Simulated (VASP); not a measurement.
**Run report: Ho$_{2}$O$_{3}$, single-point calculation (part 1 of 2)**

The run: single-point calculation of Ho$_{2}$O$_{3}$ (P1, 5 atoms in the cell). Method and program: Kohn-Sham DFT of a periodic cell, PBE, VASP PAW PBE potentials, semicore, 4f in core, spin-polarised (VASP 6.6.1).

The structure derives from a Materials Project entry. It belongs to a series of runs on one base structure; here: scf = ALGO=Fast IMIX=4 AMIX=0.4 BMIX=1.0 MAXMIX=-45 NELMDL=-5 EDIFF=1e-06 NELM=100 AMIX_MAG=1.6 BMIX_MAG=1.0 empty=12; atoms moved at random by about 0.1 A.

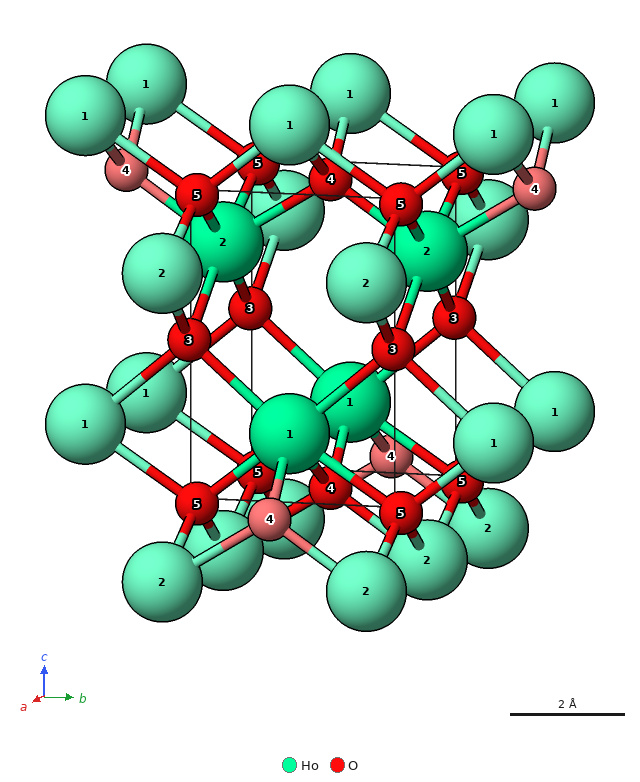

*The structure as given in the input (ball-and-stick view of the cell of the calculation, seen slightly off an axis; neighbours outside the cell are drawn fainter; atoms are numbered from 1 in the order of the input).*

**Summary**

```tsv
quantity	value
outcome	converged
space group (tolerance 0.01 Å)	P1 (1)
electrons treated	36
free energy	−40.3446 eV
Fermi energy	2.346 eV
gap on the k-point mesh	1.17 eV
net moment of the cell	0.00 μB
pressure	−1.54 GPa
largest force (length of the vector)	1.851 eV/Å
hardware	1 thread of Intel Xeon (Sapphire Rapids), 192 GiB of memory available, shared host
wall time	4.2 min
peak memory	0.33 GiB
```

**INCAR**
```
SYSTEM = Ho2O3
PREC     = Accurate       ! precision mode
ENCUT    = 600            ! plane-wave cutoff, eV
EDIFF    = 1E-6           ! SCF threshold, eV
ISMEAR   = 0              ! smearing method
SIGMA    = 0.05           ! smearing width, eV
LREAL    = .FALSE.        ! projectors in reciprocal space
LASPH    = .TRUE.         ! aspherical terms in the spheres
NELM     = 100            ! most SCF steps
ALGO     = Fast           ! electronic algorithm
ISIF     = 2              ! what is computed and relaxed
LWAVE    = .FALSE.        ! write WAVECAR
LCHARG   = .FALSE.        ! write CHGCAR
ISPIN    = 2              ! spin polarisation
MAGMOM   = 4 4 0 0 0      ! initial moments
LORBIT   = 11             ! projections on sites
LMAXMIX  = 6              ! l up to which the mixer works
GGA      = PE             ! functional
NBANDS   = 30             ! bands
IMIX     = 4            
AMIX     = 0.4          
BMIX     = 1.0          
MAXMIX   = -45          
NELMDL   = -5           
AMIX_MAG = 1.6          
BMIX_MAG = 1.0
```

**KPOINTS**
```
Automatic mesh
0
G
  5 5 3
  0 0 0
```

**POSCAR**
```
Ho2O3
1.0
    3.7652650000      0.0000000000      0.0000000000
    0.0000000000      3.7652650000      0.0000000000
    0.0000000000      0.0000000000      5.5231560000
Ho O
2 3
Direct
   -0.0034290000      0.4826170000      0.2224250000
    0.4819430000      0.0045650000      0.7766950000
   -0.0029770000     -0.0081300000      0.5113930000
    0.4801250000      0.5292430000     -0.0046350000
    0.0011920000      0.0307860000     -0.0175200000
```

Launch command:
```bash
cat potpaw_PBE.64/Ho_3/POTCAR potpaw_PBE.64/O/POTCAR > POTCAR
mpirun -np 1 vasp_std > vasp.out
```

**OSZICAR**
```
N       E                     dE             d eps       ncg     rms          rms(c)
DAV:   1     0.411682409742E+03    0.41168E+03   -0.15346E+04  4912   0.130E+03
DAV:   2     0.896480906493E+01   -0.40272E+03   -0.37652E+03  6850   0.485E+02
DAV:   3    -0.425358806267E+02   -0.51501E+02   -0.49539E+02  7614   0.156E+02
DAV:   4    -0.445186571301E+02   -0.19828E+01   -0.19721E+01  7472   0.297E+01
DAV:   5    -0.445425100753E+02   -0.23853E-01   -0.23829E-01  7646   0.496E+00    0.437E+01
RMM:   6    -0.402404865476E+02    0.43020E+01   -0.22757E+01  6847   0.223E+01    0.293E+01
RMM:   7    -0.404314713184E+02   -0.19098E+00   -0.17111E+00  6948   0.684E+00    0.191E+01
RMM:   8    -0.403844867106E+02    0.46985E-01   -0.80835E-01  7131   0.542E+00    0.438E+00
RMM:   9    -0.403422869803E+02    0.42200E-01   -0.13567E-01  7286   0.201E+00    0.125E+00
RMM:  10    -0.403426149550E+02   -0.32797E-03   -0.29048E-02  7468   0.809E-01    0.398E-01
RMM:  11    -0.403437479340E+02   -0.11330E-02   -0.32867E-03  7515   0.357E-01    0.273E-01
RMM:  12    -0.403443468398E+02   -0.59891E-03   -0.73026E-04  7594   0.159E-01    0.752E-02
RMM:  13    -0.403445405778E+02   -0.19374E-03   -0.17045E-04  7558   0.695E-02    0.589E-02
RMM:  14    -0.403445942914E+02   -0.53714E-04   -0.78369E-05  7080   0.529E-02    0.241E-02
RMM:  15    -0.403446091847E+02   -0.14893E-04   -0.26328E-05  6813   0.303E-02    0.111E-02
RMM:  16    -0.403446106858E+02   -0.15011E-05   -0.67130E-06  6021   0.282E-02    0.748E-03
RMM:  17    -0.403446110554E+02   -0.36958E-06   -0.22441E-06  5045   0.161E-02
   1 F= -.40344611E+02 E0= -.40344611E+02  d E =-.428345E-19  mag=     0.0000
```

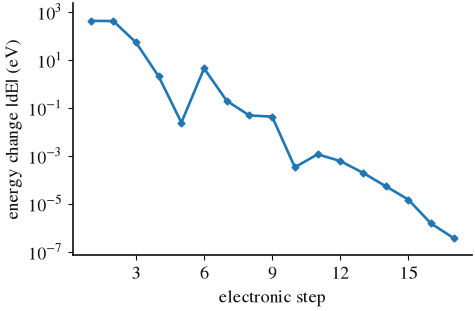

*Convergence of the self-consistent field: energy change |dE| against the electronic step.*

It takes 17 electronic steps. The density is held fixed in the first few steps, and dE rises again when its update begins.

**Parts of OUTCAR**
```
SYSTEM = Ho2O3
   PREC = Accurate
   ENCUT = 600
   EDIFF = 1E-6
   ISMEAR = 0
   LREAL = .FALSE.
   LASPH = .TRUE.
   NELM = 100
   ISIF = 2
   ISPIN = 2
   LORBIT = 11
   GGA = PE
   IMIX = 4
   AMIX = 0.4
   NELMDL = -5
   AMIX_MAG = 1.6

 Found     38 irreducible k-points:

 Following reciprocal coordinates:
            Coordinates               Weight
  0.000000  0.000000  0.000000      1.000000
  0.200000  0.000000  0.000000      2.000000
  0.000000  0.200000  0.000000      2.000000
  0.400000  0.000000  0.000000      2.000000
  0.000000  0.400000  0.000000      2.000000
  0.200000  0.200000  0.000000      2.000000
   k-points           NKPTS =     38   k-points in BZ     NKDIM =     38   number of bands    NBANDS=     30
   number of dos      NEDOS =    301   number of ions     NIONS =      5
   total plane-waves  NPLWV =  43200
   dimension x,y,z NGX =    30 NGY =   30 NGZ =   48
   dimension x,y,z NGXF=    60 NGYF=   60 NGZF=   96
   ions per type =               2   3
   NGX,Y,Z   is equivalent  to a cutoff of  13.25, 13.25, 14.45 a.u.
   NGXF,Y,Z  is equivalent  to a cutoff of  26.49, 26.49, 28.90 a.u.
 SYSTEM =  Ho2O3
   PREC   = accura    normal or accurate (medium, high low for compatibility)
   ISTART =      0    job   : 0-new  1-cont  2-samecut
   ICHARG =      2    charge: 1-file 2-atom 10-const
   ISPIN  =      2    spin polarized calculation?
   LNONCOLLINEAR =      F non collinear calculations
   LSORBIT =      F    spin-orbit coupling
   LASPH  =      T    aspherical Exc in radial PAW
   ENCUT  =  600.0 eV  44.10 Ry    6.64 a.u.   7.52  7.52 11.03*2*pi/ulx,y,z
   NELM   =    100;   NELMIN=  2; NELMDL= -5     # of ELM steps
   EDIFF  = 0.1E-05   stopping-criterion for ELM
   LREAL  =      F    real-space projection
   EDIFFG = 0.1E-04   stopping-criterion for IOM
   NSW    =      0    number of steps for IOM
   IBRION =     -1    ionic relax: 0-MD 1-quasi-New 2-CG
   NFREE  =      0    steps in history (QN), initial steepest desc. (CG)
   ISIF   =      2    stress and relaxation
   ISYM   =      2    0-nonsym 1-usesym 2-fastsym
   POTIM  = 0.5000    time-step for ionic-motion
   TEBEG  =    0.0;   TEEND  =   0.0 temperature during run
   PSTRESS=    0.0 pullay stress
   NELECT =      36.0000    total number of electrons
   NUPDOWN=      -1.0000    fix difference up-down
   EMIN   =  10.00;   EMAX   =-10.00  energy-range for DOS
   EFERMI =   0.00;   METHOD = LEGACY
   ISMEAR =     0;   SIGMA  =   0.05  broadening in eV -4-tet -1-fermi 0-gaus
   EFERMI_NEDOS =   21; number of points for ismear=-14 and -15
   IALGO  =     68    algorithm
   IMIX   =      4    mixing-type and parameters
     AMIX     =   0.40;   BMIX     =  1.00
     AMIX_MAG =   1.60;   BMIX_MAG =  1.00
  volume/ion in A,a.u.               =      15.66       105.68
  Fermi-wavevector in a.u.,A,eV,Ry     =   1.263522  2.387711 21.721541  1.596488
  Thomas-Fermi vector in A             =   2.396875
   LORBIT       =     11    0 simple, 1 ext, 2 COOP (PROOUT), +10 PAW based schemes
   GGA     = PE    functional components
   LHFCALC =     F    Hartree Fock is set to
   AEXX    =    0.0000 exact exchange contribution
   IVDW    =     0    specifies the selected vdW correction
   LEPSILON=     F    determine dielectric tensor
   LRPA    =     F    only Hartree local field effects (RPA)
 spin polarized calculation
 RMM-DIIS sequential band-by-band and
 Gauss-broadening in eV      SIGMA  =   0.05
  energy-cutoff  :      600.00
  volume of cell :       78.30
 maximum number of plane-waves:      2637
 NGX is ok and might be reduce to    30
   NGX = 15   NGY = 15   NGZ = 23

 number of electron      36.0000001 magnetization      -0.0007091

 number of electron      36.0000001 magnetization       0.0000274

 Free energy of the ion-electron system (eV)
  ---------------------------------------------------
  ext. energy  EPLUGINS =         0.00000000
  ---------------------------------------------------
  free energy    TOTEN  =       -40.34461106 eV

  energy without entropy =      -40.34461106  energy(sigma->0) =      -40.34461106

 E-fermi :   2.3458     XC(G=0): -10.1659     alpha+bet :-10.4910

 val. band max:        2.0428640744   @ k =   0.0000   0.0000   0.0000
 cond. band min:       3.2140102401   @ k =   0.0000   0.0000   0.0000
 fundamental gap:      1.1711461657
 Fermi energy:         2.3458084813

 spin component 1

 k-point     1 :       0.0000    0.0000    0.0000
  band No.  band energies     occupation
      1     -20.6968      1.00000
      2     -20.2777      1.00000
      3     -19.9964      1.00000
      4     -19.7897      1.00000
      5     -19.7226      1.00000
      6     -19.4411      1.00000
      7     -14.8133      1.00000
      8     -14.1111      1.00000
      9     -13.0219      1.00000
     10      -2.2595      1.00000
     11      -1.5573      1.00000
     12      -1.4711      1.00000
     13      -1.4341      1.00000
     14       0.3066      1.00000
     15       0.3583      1.00000
     16       1.4238      1.00000
     17       1.4263      1.00000
     18       2.0429      1.00000
     19       3.2140      0.00000
     20       6.6484      0.00000
     21       7.5875      0.00000
     22       7.7023      0.00000
     23       8.6933      0.00000
     24       9.2279      0.00000
     25       9.5515      0.00000
     26       9.9183      0.00000
     27      10.7689      0.00000
     28      11.3040      0.00000
     29      12.3633      0.00000
     30      12.7278      0.00000

 k-point     2 :       0.2000    0.0000    0.0000
  band No.  band energies     occupation
      1     -20.6759      1.00000
      2     -20.3740      1.00000
      3     -19.9773      1.00000
      4     -19.8026      1.00000
      5     -19.7355      1.00000
      6     -19.6558      1.00000
      7     -14.5740      1.00000
      8     -13.9197      1.00000
      9     -13.1517      1.00000
     10      -1.9014      1.00000
     11      -1.4268      1.00000
     12      -1.2843      1.00000
     13      -1.1627      1.00000
     14      -0.0268      1.00000
     15       0.2978      1.00000
     16       0.8997      1.00000
     17       1.1129      1.00000
     18       2.0183      1.00000
     19       4.0254      0.00000
     20       6.5415      0.00000
     21       7.5325      0.00000
     22       7.8585      0.00000
     23       8.7203      0.00000
     24       8.9909      0.00000
     25       9.5326      0.00000
     26      10.0125      0.00000
     27      10.7335      0.00000
     28      11.4698      0.00000
     29      11.7935      0.00000
     30      12.9171      0.00000

 k-point     3 :       0.0000    0.2000    0.0000
  band No.  band energies     occupation
      1     -20.6423      1.00000
      2     -20.2685      1.00000
      3     -20.1529      1.00000
      4     -19.9135      1.00000
      5     -19.7604      1.00000
      6     -19.4365      1.00000
      7     -14.5856      1.00000
      8     -14.0043      1.00000
      9     -13.1301      1.00000
     10      -1.8953      1.00000
     11      -1.3928      1.00000
     12      -1.3220      1.00000
     13      -1.2322      1.00000
     14      -0.0637      1.00000
     15       0.2022      1.00000
     16       1.0899      1.00000
     17       1.1255      1.00000
     18       1.9662      1.00000
     19       4.0629      0.00000
     20       6.6845      0.00000
     21       7.5828      0.00000
     22       7.6343      0.00000
     23       8.5922      0.00000
     24       8.9691      0.00000
     25       9.7189      0.00000
     26       9.9389      0.00000
     27      10.7050      0.00000
     28      11.1906      0.00000
     29      12.6037      0.00000
     30      12.8792      0.00000

 k-point     4 :       0.4000    0.0000    0.0000
  band No.  band energies     occupation
      1     -20.7530      1.00000
      2     -20.4150      1.00000
      3     -19.9988      1.00000
      4     -19.8791      1.00000
      5     -19.8354      1.00000
      6     -19.7540      1.00000
      7     -14.2714      1.00000
      8     -13.7383      1.00000
      9     -13.2081      1.00000
     10      -1.2319      1.00000
     11      -1.0817      1.00000
     12      -0.9399      1.00000
     13      -0.7416      1.00000
     14      -0.5880      1.00000
     15       0.0425      1.00000
     16       0.3830      1.00000
     17       0.9117      1.00000
     18       1.8346      1.00000
     19       4.9449      0.00000
     20       6.6045      0.00000
     21       7.0716      0.00000
     22       8.0082      0.00000
     23       8.8901      0.00000
     24       9.0328      0.00000
     25       9.2625      0.00000
     26       9.9201      0.00000
     27      10.4315      0.00000
     28      11.4996      0.00000
     29      11.6513      0.00000
     30      12.3518      0.00000
```
